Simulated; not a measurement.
**NaC8 (slab): density, localisation and related maps**

```cif
data_structure
_symmetry_space_group_name_H-M 'P 1'
_symmetry_Int_Tables_number 1
_cell_length_a 4.9313
_cell_length_b 4.9313
_cell_length_c 15.5000
_cell_angle_alpha 90.000
_cell_angle_beta 90.000
_cell_angle_gamma 120.000
_cell_volume 326.43
loop_
_atom_site_label
_atom_site_type_symbol
_atom_site_fract_x
_atom_site_fract_y
_atom_site_fract_z
_atom_site_occupancy
C1 C 0.33333 0.16667 0.25807 1
C2 C 0.33333 0.66667 0.25807 1
C3 C 0.83333 0.16667 0.25807 1
C4 C 0.83333 0.66667 0.25807 1
C5 C 0.16667 0.33333 0.25807 1
C6 C 0.16667 0.83333 0.25807 1
C7 C 0.66667 0.33333 0.25807 1
C8 C 0.66667 0.83333 0.25807 1
Na1 Na 0.50000 0.25000 0.48624 1
```

A point of a scan over the structure, not its minimum; PAW files of the earlier set (soft_1); the program warned that a starting moment wasn't kept; spin-polarised, but the moments vanished.

All numbers below come from DFT PBE+D3(BJ), scalar-relativistic, plane waves, PAW.

The density is the valence pseudo-density of a PAW calculation; it isn't the true density close to the nuclei.

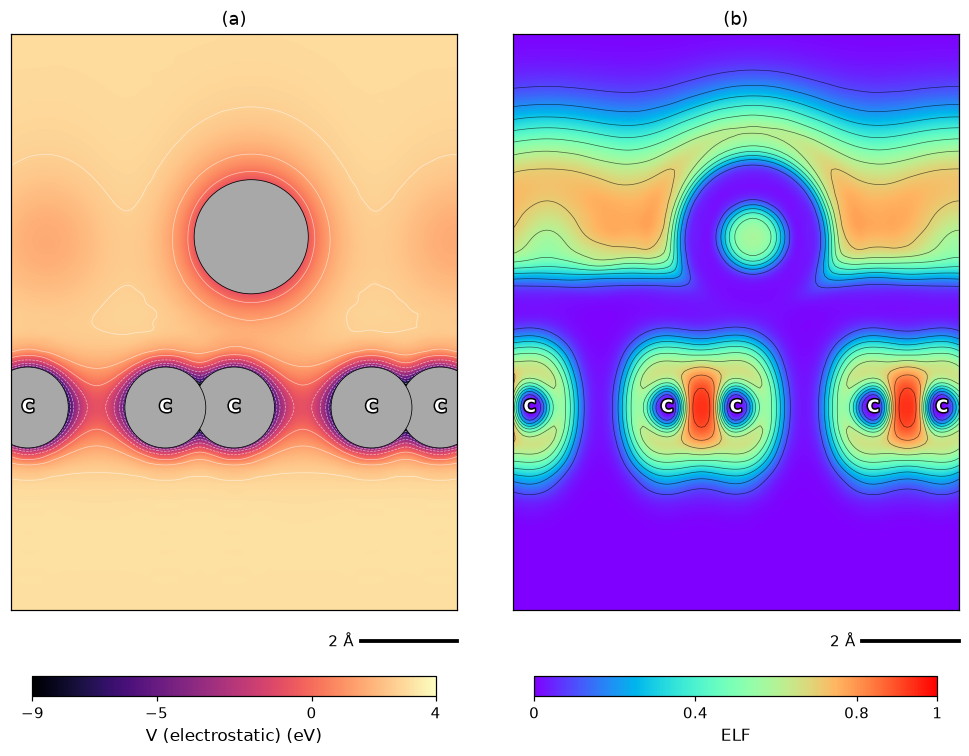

Figure 1. (a) electrostatic potential energy of an electron; (b) ELF on the (110) plane of the calculation cell, a cut from vacuum to vacuum. Grey discs cover the atomic cores in the potential map.

Q: What does the map show?

A:
- Atoms in the plane: C.
- Atoms just off the plane (Na, 0.6 Å away) can leave unmarked features too.
- C–C (1.42 Å): the ELF peaks at about 0.95 between the atoms.
- Outside the cores the potential energy rises away from the atoms and is highest in the vacuum; its zero is arbitrary.

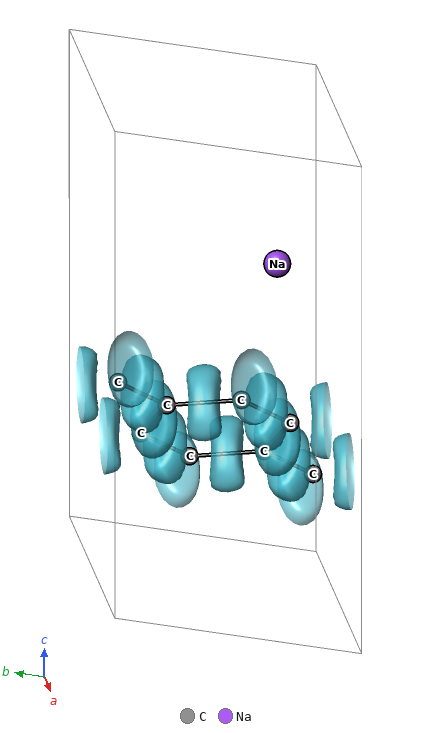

Figure 2. Isosurface of the ELF at 0.75 (cyan), seen at an oblique angle. Core shells and regions of very low density are left out. Sticks mark near contacts.

Q: Identify the bonds, lone pairs and shells in this picture.

A: The ELF exceeds this value in twelve regions between bonded C–C atoms, counted in one cell of 9 atoms. Counts are for one cell; the picture repeats the cell along the surface.


 Na–C (3.61 Å): the ELF is about 0.05 at the midpoint; no shared electron pair shows on this line.

Q: Does the calculation make it a metal, or give it a gap?

A: It is metallic or semimetallic at this level of theory: no gap opens.

Timing: the PBE+D3(BJ) relaxation behind this (9 atoms in its input) took 3.2 min of wall time on one thread of Arm Neoverse V1, with a peak memory of 0.58 GiB. Launch command: `dft run input.yaml --threads 1 --pin off --max-ram 3072MiB --backend cpu --events-out ev --progress --plain --runs-dir out`. The host was shared, and the program was a development build.
